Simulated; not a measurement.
# Zone-centre vibrations of AlAs

AlAs, cubic, space group F4̄3m (No. 216); a = 5.674 Å. The modes were computed with PBEsol by linear response, at the computed lattice constants. Each line is drawn with a width of 8 cm⁻¹, chosen for the plot; the lines are those of transverse modes, and the longitudinal ones of polar modes lie higher.

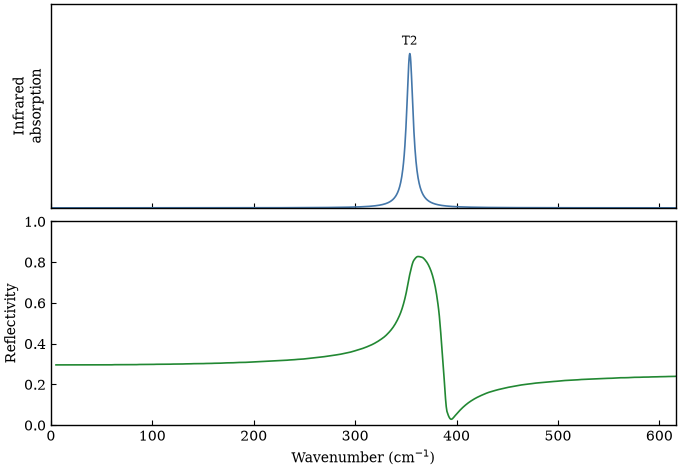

With two atoms in the primitive cell there are 3 optical modes. The two transverse ones lie at 353.9 cm⁻¹; the longitudinal one is lifted by its electric field. The vibrations raise the dielectric constant from 9.48 (electrons alone) to 11.44. By the Lyddane–Sachs–Teller relation the longitudinal partner of the single infrared mode then lies at 389 cm⁻¹. More than 80 % of the light is reflected from about 355 to 370 cm⁻¹: the reststrahlen band. The reflectivity treats each mode as an oscillator whose damping is assumed to be 2 % of its frequency.

Measured cost: 37 s on 4 threads of Arm Neoverse V1, shared host (DFPT phonons, PBEsol, AlAs, 2 atoms, k-mesh 8×8×8, cutoff 1142.9 eV).
